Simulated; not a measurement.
# Monolayer GaS, strain -1 %: surface electronic structure, part 2 of 2

Aim: the bands that angle-resolved photoemission would see on monolayer GaS, strain -1 %, and the vacuum level.

DFT, PBEsol, plane-wave PAW, scalar-relativistic; PAW set soft_1.

So far, gap on the k-mesh (eV): step 2 (the crystal that the slab is cut from) 1.46.

### Step 4. Bands by layer

The main run: bands along the zone's path, the projected DOS and the planar potential.

input.yaml reads:

```yaml
crystal:
  lattice:
    - [3.5491500003, 0.0, 0.0]
    - [-1.7745750001, 3.0736540621, 0.0]
    - [0.0, 0.0, 19.65]
  atoms:
    - { symbol: S, position: [0.6666666667, 0.3333333333, 0.617092292] }
    - { symbol: Ga, position: [0.3333333333, 0.6666666667, 0.5617015797] }
    - { symbol: Ga, position: [0.3333333333, 0.6666666667, 0.4382984203] }
    - { symbol: S, position: [0.6666666667, 0.3333333333, 0.382907708] }
kpoints:
  mp_grid: { grid: [12, 12, 1] }
scf:
  occupations: { method: fermi_dirac, width: 0.02 }
  n_extra_bands: 8
hamiltonian:
  xc: pbesol
  pseudopotentials: { kind: paw, paw: { folder: soft_1 }, xc_functional: pbe }
output:
  forces: true
  write_potential: true
  volumetric_format: []
  dos:
    projected: true
    de: 0.05
    e_range: [-30, 12]
    method: { smearing: { sigma: 0.12, scheme: gaussian } }
  eigenstates:
    kpoints:
      - [0.33333333, 0.33333333, 0.0]
      - [0.31666667, 0.31666667, 0.0]
      - [0.3, 0.3, 0.0]
      - [0.28333333, 0.28333333, 0.0]
      - [0.26666667, 0.26666667, 0.0]
      - [0.25, 0.25, 0.0]
      # [... 40 more points ...]
      - [0.36666667, 0.26666667, 0.0]
      - [0.35, 0.3, 0.0]
    e_range: [-8.0, 6.0]
    unfold:
      supercell_matrix: [[1, 0, 0], [0, 1, 0], [0, 0, 1]]
      layers: { axis: 3, edges: [0.179345, 0.44125, 0.558242, 0.558342, 0.820654] }
```

On the command line:

```
$ dft run input.yaml --threads 4 --pin off --max-ram 11264MiB --backend cpu --events-out ev --progress --plain --runs-dir out
```

Numbers of over 12 decimals in the logs are rounded to 6 here.

The log of the run:

```text
[...]
Crystal: 4 atoms, lattice volume = 214.359 Å³
Basis set: ecut = 420 eV, 4151 PW (Γ), exchange–correlation on 48×48×270 points (8 copies of the dense FFT grid, shifted against one another)
Bands: 27, of which v1, the nominal top of the filled ones, is band 19 counted from 1 (18 counted from 0)
Symmetry: 12 space group operations
[...]
k-points: 19 of 144 (time reversal used)
[...]
SCF iter   1: F=—  HF=-9259.227056 eV  |F-HF|=—  |Δ(HF+E_count)|=         —  Δρ=2.67e-2  dr2=1.60e0  ethr=3.10e-3  ⟨swp⟩=9.4  Hψ=3146  notcnv=0
[...]
SCF iter   8: F=-9258.817817 eV  HF=-9258.817817 eV  |F-HF|=2.55e-9  |Δ(HF+E_count)|=   1.82e-6  Δρ=6.34e-6  dr2=8.74e-8  ethr=2.63e-10  ⟨swp⟩=17.7  Hψ=4795  notcnv=0
SCF 1 converged in 8 iterations: F = -9258.817817 eV  dr2 = 8.74e-8
[...]
WARN: The output density's exchange-correlation potential varies sharply where the density is thin. Do not read a vacuum level from v_tot or v_xc, or from such a field of the output density. On a cell that repeats whose density bears no net charge and no dipole along the vacuum's axis use v_es (v_loc + v_h of the components); under efield.dipole_correction with no amplitude use v_es + v_field, which holds any externa [...]
SCF converged after 8 iterations
Free energy (F): -9258.817817 eV
[...]
Internal energy: -9258.817817 eV  (E = F + TS)
E sigma→0 (E₀):  -9258.817817 eV
Fermi energy:    -0.284297 eV
[...]
--- Forces (eV/Å), atoms counted from 1 ---
  atom   1  S      0.00000000     0.00000000     0.07527061
  atom   2  Ga     0.00000000     0.00000000     0.00330393
  atom   3  Ga     0.00000000     0.00000000    -0.00330393
  atom   4  S      0.00000000     0.00000000    -0.07527061
  max |Σ_I F_I| component: 2.59e-16 eV/Å
--- Band table (eV; the first three rows and the last of 19) ---
  k-point 0: bands = [... 15 lower, -2.3042, -2.2023, -2.2023, -1.6600, 1.2343, 2.2128, 3.9076, 3.9076, ... 4 higher]
  k-point 1: bands = [... 15 lower, -2.7151, -2.4249, -2.3090, -1.5890, 1.6502, 2.6103, 3.5598, 4.0529, ... 4 higher]
  k-point 2: bands = [... 15 lower, -3.6030, -2.7249, -2.5772, -1.5451, 2.1991, 2.3871, 3.8681, 4.2731, ... 4 higher]
  k-point 18: bands = [... 15 lower, -5.4151, -3.7896, -3.1230, -2.9264, 1.1006, 2.4899, 3.4623, 4.1952, ... 4 higher]
```

It took 9.6 s on 4 threads of Arm Neoverse V2, shared host; peak memory 0.54 GiB.

This step gave:

```yaml
free_energy: -9258.8178 eV
fermi_energy: -0.2843 eV
gap_on_the_k_mesh: 2.491 eV
share_of_occupied_states_in_no_projected_shell: 0.0034 of the occupied states in the window
ionisation_potential_upper_face: 6.277 eV
upper_vacuum_level_less_the_lowest_empty_level_kohn_sham_affinity: 3.786 eV
ionisation_potential_lower_face: 6.277 eV
```

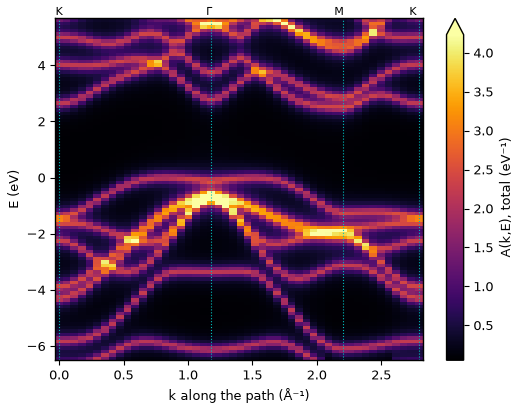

A(k,E), total over k along the path and E. Zero: valence-band maximum.

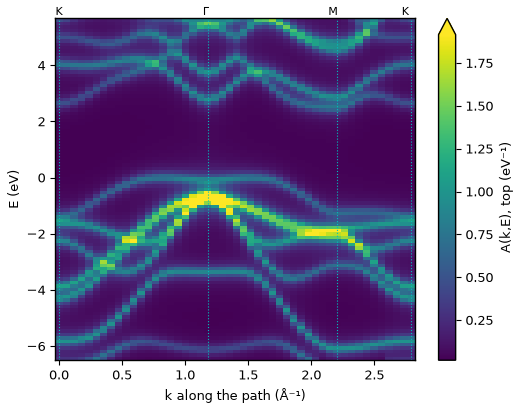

A(k,E), top over k along the path and E. Zero: valence-band maximum.

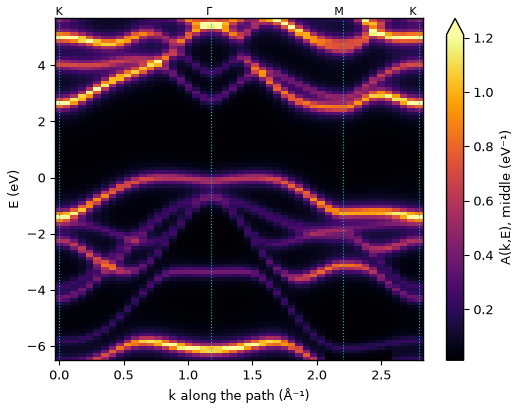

A(k,E), middle over k along the path and E. Zero: valence-band maximum.

Peaks of A(k,E) at the labelled points: for each region the eleven nearest the zero at most, each over 6 % of that point's highest, and the highest may be left out; weight and spread sum the levels within three half widths or 0.3 eV, so near peaks share levels. Peaks of the spectral function, the first 40 of 70 rows:

```csv
point,weight on,E (eV),A (1/eV),weight near the peak,rms spread of levels (eV)
K,total,-5.8,2.225,1,0
K,total,-4.28,2.42,2,0.209
K,total,-3.88,2.422,2,0.209
K,total,-2.24,2.326,1,0
K,total,-1.54,3.114,2,0.098
K,total,-1.42,3.088,2,0.098
K,total,2.64,2.168,1,0
K,total,4.04,2.216,1,0
K,total,5,2.265,1,0
K,top,-5.8,1.004,0.455,0
K,top,-4.28,1.02,0.875,0.209
K,top,-3.88,1.093,0.875,0.209
K,top,-2.24,0.884,0.381,0
K,top,-1.56,1.159,0.655,0.092
K,top,2.64,0.475,0.217,0
K,top,4.04,0.754,0.344,0
K,top,5,0.48,0.203,0
K,middle,-5.8,0.219,0.091,0
K,middle,-4.28,0.382,0.251,0.199
K,middle,-3.88,0.238,0.251,0.199
K,middle,-2.24,0.562,0.239,0
K,middle,-1.38,1.327,0.69,0.074
K,middle,2.64,1.221,0.568,0
K,middle,4.04,0.712,0.312,0
K,middle,5,1.306,0.595,0
Γ,total,-6.14,2.138,1,0
Γ,total,-3.36,2.165,1,0
Γ,total,-0.7,7.748,4,0.051
Γ,total,-0.12,2.67,1,0
Γ,total,2.78,2.223,1,0
Γ,total,3.76,2.249,1,0
Γ,total,5.46,4.752,3,0.211
Γ,top,-6.14,0.44,0.204,0
Γ,top,-3.36,0.884,0.408,0
Γ,top,-0.7,3.676,1.906,0.051
Γ,top,-0.12,1.034,0.365,0
Γ,top,2.78,0.953,0.429,0
Γ,top,3.76,0.994,0.445,0
Γ,top,5.46,1.533,0.92,0.206
Γ,middle,-6.14,1.261,0.593,0
```

The DOS has structure finer than the step of the table below, so its rows give means over 2 eV, whole bins alone (the curve runs from -16.3 to 6.24 eV). Peaks (eV: height): total -14.0: 40.7, -2.3: 5.40, 5.8: 5.61; S 3p -3.4: 2.58, -2.3: 4.20, -1.9: 3.91, -1.2: 2.03; Ga 4p -3.5: 1.26, 2.8: 1.14, 5.0: 2.46, 5.8: 2.74; S 3s -14.4: 1.37, -11.6: 2.44, -5.9: 0.432; Ga 4s -6.7: 1.14, -5.9: 1.43, 3.2: 0.706, 3.9: 1.34.

The DOS by E, zero at the valence-band maximum; means over each step; values in states/eV/cell:

```csv
E (eV),total,S 3p,Ga 4p,S 3s,Ga 4s,Ga 3d
-14,10.2,0.0330,0.0777,0.292,0.0619,9.70
-12,1.83,0.0266,0.344,1.07,0.130,0.256
-10,3.3e-4,0,5.3e-5,2.3e-4,0,4.5e-5
-8,0.00842,0.00339,5.8e-4,1.1e-4,0.00423,0
-6,1.59,0.617,0.212,0.119,0.618,0.00687
-4,1.39,0.820,0.344,0.0745,0.134,0.00621
-2,3.13,2.36,0.602,0.0497,0.0806,0.0166
0,0.883,0.589,0.200,0.00747,0.0673,0.00344
2,0.465,0.141,0.207,0.0353,0.0431,0.00153
4,2.04,0.529,0.642,0.123,0.538,0.00253
```

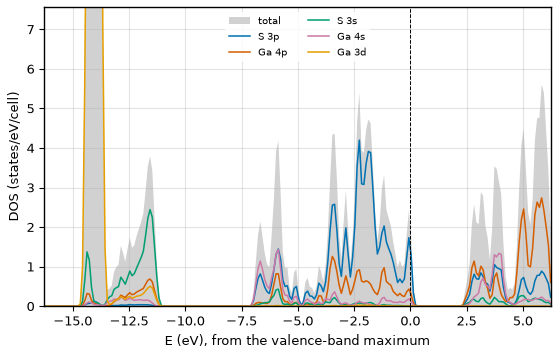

DOS, plotted against E. The peaks of deep states run off the scale.

Simulated valence spectra by photon energy, shown to 13 eV, since a deeper line would dwarf them at some energies; the 100 % can be that line's tail at the edge; this run's widths, added to any smearing of the DOS itself: Gaussian 0.35 eV, Lorentzian 0.1 eV plus 0.03 an eV of depth. Intensity against binding energy, zero at the valence-band maximum; values in % of the maximum within 13 eV:

```csv
binding energy (eV),21.2 eV,60 eV,1486.7 eV,5950 eV
-1,1.00,0.877,0.780,0.683
0,29.9,14.5,11.7,13.4
1,50.1,23.8,20.1,22.7
2,99.6,48.2,34.3,29.9
3,47.5,23.1,20.1,22.6
4,19.5,10.9,11.1,15.9
5,10.5,7.46,9.02,16.4
6,27.7,19.9,31.4,69.1
7,7.92,7.20,10.5,22.9
8,0.820,3.12,3.31,3.25
9,0.382,4.10,4.19,3.18
10,0.236,6.70,7.07,5.68
11,-,19.6,25.2,30.7
12,-,51.0,67.7,87.4
```

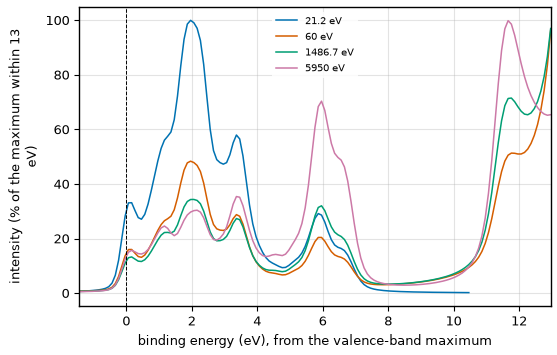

Intensity against binding energy.

Maxima picked by a test of local sharpness, so broad peaks and shoulders can be missing; peaks within 0.45 eV of a curve's cut are left out. Valence peaks, by row:

```csv
photon energy (eV),binding energy (eV),height (% of the maximum within 13 eV),main shell,its share (%)
21.2,5.889,29.32,S 3p,86.15
21.2,3.389,58.21,S 3p,87.4
21.2,1.939,100,S 3p,94.42
21.2,0.0892,33.67,S 3p,91.71
60,14.04,821,Ga 3d,99.28
60,11.79,51.37,Ga 3d,60.78
60,5.889,20.61,S 3p,58.17
60,3.389,28.92,S 3p,83.47
60,1.939,48.39,S 3p,92.59
60,0.0892,16.26,S 3p,90.13
1487,14.04,734.1,Ga 3d,98.36
1487,11.74,71.69,S 3s,55.22
1487,5.939,32.19,Ga 4s,44.88
1487,3.389,27.53,S 3p,49.61
1487,1.989,34.37,S 3p,73.55
1487,0.1392,13.38,S 3p,61.69
5950,14.04,246.3,Ga 3d,89.98
5950,11.69,100,S 3s,81.42
5950,5.939,70.6,Ga 4s,69.15
5950,4.539,14.21,Ga 4s,56.06
5950,3.389,35.75,Ga 4s,35.1
5950,2.139,30.42,S 3p,47.04
5950,1.139,24.61,Ga 4s,35.75
5950,0.1392,15.72,Ga 4s,46.22
```

The planar mean, electrostatic potential oscillates, so the rows of the table below give means over windows of 1 Å about each position, cut where the curve ends. Its maxima inside the range that stand out by 2 % of the span (Å: eV): 8.7: 2.19, 9.9: 2.81, 10.9: 2.19. Its minima: 7.9: -7.77, 9.2: 0.295, 10.5: 0.295, 11.8: -7.77.

From the valence-band maximum. The planar mean, electrostatic potential by z; means over each step:

```csv
z (Å),"planar mean, electrostatic potential (eV)"
0,6.28
1,6.28
2,6.28
3,6.28
4,6.28
5,6.25
6,5.72
7,-1.28
8,-4.75
9,1.22
10,1.78
11,0.651
12,-6.31
13,2.40
14,6.09
15,6.27
16,6.28
17,6.28
18,6.28
19,6.28
```

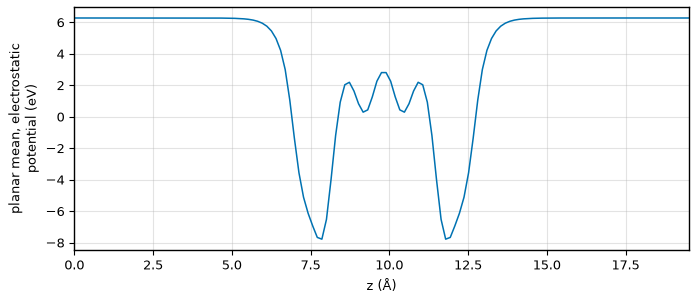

Planar mean, electrostatic potential against z.

Shapes are the site's partial DOS without matrix elements, which overweights lines from ligand s bands. Intensity against emission energy less the core level's binding energy, zero at the valence-band maximum; read off at these points; 7 of 10 lines; values in % of the unpolarised maximum:

```csv
emission energy less the core level's binding energy (eV),S K-beta,"S K-beta, E along x","S K-beta, E along y","S K-beta, E along z","S L2,3",Ga K-beta valence,"Ga K-beta valence, E along x"
-16.0,0.374,0.364,0.364,0.394,1.72,7.03,7.51
-15.0,0.770,0.681,0.681,0.946,8.04,12.9,14.0
-14.0,1.74,1.72,1.72,1.80,24.3,21.6,23.0
-13.0,1.38,1.44,1.44,1.25,37.5,33.5,35.9
-12.0,1.54,1.70,1.70,1.23,84.8,44.0,51.2
-11.0,1.06,1.15,1.15,0.891,32.6,31.9,38.1
-10.0,1.08,1.20,1.20,0.845,3.86,17.2,19.1
-9.0,1.58,1.82,1.82,1.09,1.61,13.1,12.6
-8.0,3.09,3.81,3.81,1.66,1.05,15.2,12.5
-7.0,12.0,16.2,16.2,3.70,2.41,25.7,17.8
-6.0,25.9,32.8,32.8,12.2,15.8,42.3,25.4
-5.9,26.3,33.3,33.3,12.4,15.6,43.2,26.1
-5.0,18.5,23.3,23.3,8.92,4.31,45.7,35.2
-4.0,31.9,34.4,34.4,27.1,4.88,68.5,64.5
-3.0,62.3,59.3,59.3,68.3,5.45,96.5,94.3
-2.0,99.7,84.7,84.7,130,5.44,98.3,95.2
-1.0,58.8,57.2,57.2,62.0,2.08,82.0,59.2
0.0,29.7,13.4,13.4,62.2,0.596,49.1,26.9
1.0,5.85,3.86,3.86,9.84,0.130,22.3,13.2
```

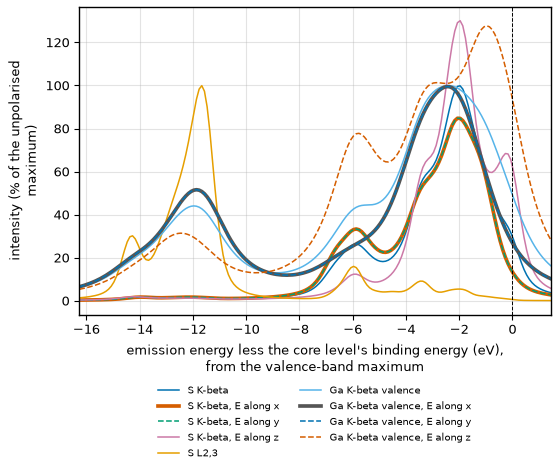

Intensity against emission energy less the core level's binding energy.

Shapes are the site's partial DOS without matrix elements, which overweights lines from ligand s bands. Emission peaks, by row:

```csv
line,energy (eV),height (%)
S K-beta,-5.889,26.38
S K-beta,-1.989,100
"S K-beta, E along x",-5.889,33.36
"S K-beta, E along x",-2.039,84.91
"S K-beta, E along y",-5.889,33.36
"S K-beta, E along y",-2.039,84.91
"S K-beta, E along z",-5.889,12.41
"S K-beta, E along z",-1.989,130.2
"S K-beta, E along z",-0.2392,68.61
"S L2,3",-14.29,30.31
"S L2,3",-11.69,100
"S L2,3",-5.939,15.99
"S L2,3",-3.439,9.213
"S L2,3",-1.989,5.456
Ga K-beta valence,-11.94,44.07
Ga K-beta valence,-2.389,100
"Ga K-beta valence, E along x",-11.84,51.59
"Ga K-beta valence, E along x",-2.439,99.51
"Ga K-beta valence, E along y",-11.84,51.59
"Ga K-beta valence, E along y",-2.439,99.51
"Ga K-beta valence, E along z",-12.44,31.41
"Ga K-beta valence, E along z",-5.789,77.82
"Ga K-beta valence, E along z",-0.9392,127.7
Ga L3-N1,-12.54,23.04
Ga L3-N1,-6.089,100
Ga L3-N1,-3.589,29.28
Ga L3-N1,-0.9892,20.28
```

Broadened DOS, unweighted empty DOS against E, zero at the valence-band maximum; read off at these points:

```csv
E (eV),"broadened DOS, unweighted empty DOS (states/eV/cell)"
1.50,1.9e-5
2.00,0.0244
2.50,0.802
3.00,2.24
3.50,2.19
3.84,2.67
4.00,2.34
4.50,0.994
5.00,3.11
5.50,3.70
```

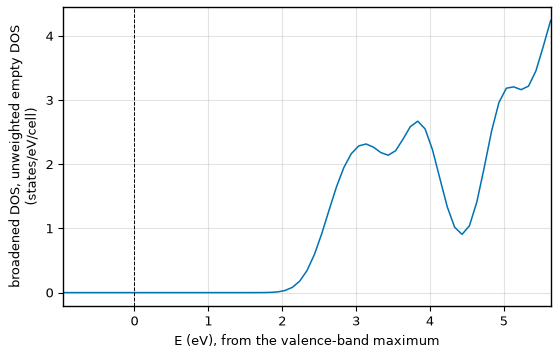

Broadened DOS, unweighted empty DOS, plotted against E.

The spectra weight each projected shell by its atomic cross section (Dirac–Hartree–Slater) and angular factor, for unpolarised light with the analyser at 54.7° from the beam. Broadening, on top of any smearing of the DOS itself: a Gaussian of 0.35 eV and a Lorentzian of 0.1 eV plus 0.03 times the binding energy (full widths), Fermi edge at 300 K. Each atom is damped by exp[−depth/(λ cos θ)], θ = 30° from the normal, λ from the universal curve. Curves are cut 10 eV under the photon energy, above any shell that the free atom's threshold puts out of reach, or at the lower edge of the window: 10.5 eV at 21.2 eV, 16.3 eV at 60 eV, 16.3 eV at 1486.7 eV and 16.3 eV at 5950 eV. Dipole terms alone, which is rough above 3 keV; no background, satellites or final-state effects.

Share of each shell in the spectrum's area (%), by photon energy:

```csv
shell,21.2 eV,60 eV,1486.7 eV,5950 eV
S 3s,0.0,4.0,8.6,29.1
S 3p,90.9,10.3,6.2,6.0
Ga 4s,0.2,0.7,3.4,19.4
Ga 4p,8.9,0.3,2.1,4.7
Ga 3d,0.0,84.7,79.7,40.7
```

Cross sections used, in Mb an electron:

```csv
shell,21.2 eV,60 eV,1486.7 eV,5950 eV
S 3s,-,0.19,9.8e-4,3.4e-5
S 3p,1.1,0.18,2.5e-4,2.5e-6
Ga 4s,0.0091,0.060,5.8e-4,3.3e-5
Ga 4p,0.35,0.013,2.1e-4,5.0e-6
Ga 3d,-,0.76,0.0015,7.6e-6
```

Regions along c: top from 11.0 to 16.1 Å, middle from 8.7 to 11.0 Å. The top region's edge passes close to a layer, so the weights are only a guide.

States with weight above 0.08 nearest the zero at K of the zone, within the window kept, -6.7 to 5.6 eV (levels that the program groups as degenerate share a row):

```csv
E (eV),"weight, total","weight, top","weight, middle"
-6.67,1.00,0.35,0.30
-5.80,1.00,0.46,0.09
-4.29,1.00,0.42,0.17
-3.87,1.00,0.46,0.09
-2.24,1.00,0.38,0.24
-1.58,1.00,0.44,0.12
-1.38,1.00,0.21,0.57
2.65,1.00,0.22,0.57
4.04,1.00,0.34,0.31
5.01,1.00,0.20,0.59
```

States with weight above 0.08 nearest the zero at Γ of the zone, within the window kept, -6.7 to 5.6 eV (levels that the program groups as degenerate share a row):

```csv
E (eV),"weight, total","weight, top","weight, middle"
-6.14,1.00,0.20,0.59
-3.36,1.00,0.41,0.18
-0.76,2.00,0.94,0.11
-0.66,2.00,0.96,0.08
-0.12,1.00,0.36,0.27
2.78,1.00,0.43,0.14
3.76,1.00,0.45,0.11
5.45,2.00,0.64,0.72
```

States with weight above 0.08 nearest the zero at M of the zone, within the window kept, -6.7 to 5.6 eV (levels that the program groups as degenerate share a row):

```csv
E (eV),"weight, total","weight, top","weight, middle"
-6.10,1.00,0.45,0.09
-3.13,1.00,0.31,0.39
-2.13,1.00,0.45,0.10
-1.90,1.00,0.47,0.06
-1.86,1.00,0.43,0.13
-1.25,1.00,0.27,0.46
2.49,1.00,0.31,0.39
2.86,1.00,0.41,0.18
4.55,1.00,0.37,0.26
4.81,1.00,0.36,0.28
```

The largest force component on a free atom is 0.075 eV/Å. The relaxation held a dispersion term that this run leaves out, so the two needn't agree; the term doesn't enter the levels.

### Step 5. What came out

- ionisation potential: 6.28 eV
- electron affinity (Kohn–Sham): 3.79 eV

The valence top of monolayer GaS, strain -1 % lies 6.28 eV below the vacuum and the lowest empty level 3.79 eV. The gap on the path is indirect, from a point between K and Γ to M. The scalar-relativistic gap is 1.03 eV wider than in the crystal as given, the usual direction, since the bands that disperse along the stacking narrow in few sheets; relaxation of the sheet may add to it. At 21.2 eV the valence spectrum has its highest listed peaks within 10.1 eV at 0.1 eV (S 3p), 1.9 eV (S 3p), 3.4 eV (S 3p) and 5.9 eV (S 3p). At 1486.7 eV the valence spectrum has its highest listed peaks within 13 eV at 2.0 eV (S 3p), 3.4 eV (mixed, S 3p leading), 5.9 eV (mixed, Ga 4s leading) and 11.7 eV (S 3s), and the deeper Ga 3d line at 14.0 eV is higher still (without the spin–orbit splitting that a measurement shows). The shell named is the one with most of the intensity, cross sections included, not always the one with most states there. In the main run, from 1486.7 eV towards hard X-rays the S 3s share grows by 21 points, as its cross section falls more slowly with photon energy than those of the shells it gains on. The strain counts from the parent's lattice, not from this functional's own. Semilocal functionals put filled localised shells such as Ga 3d too near the top of the filled states. The affinity uses the Kohn–Sham gap, which is too small, so the true affinity is lower and the true ionisation potential usually higher.

[Logs are printed without paths, hosts, clocks, repeated set-up lines and the standing remarks that a program may print on its own settings, such as how far it seeks lower states.]

[Hosts, paths, dates, database ids (printed as entryN), source tags and the programs' standing remarks are cut or masked in the printed files.]

[Maps of the electrostatic potential energy from the program leave out the sawtooth potential of an applied field or a dipole correction, so their vacuum need not be flat; work functions include it.]
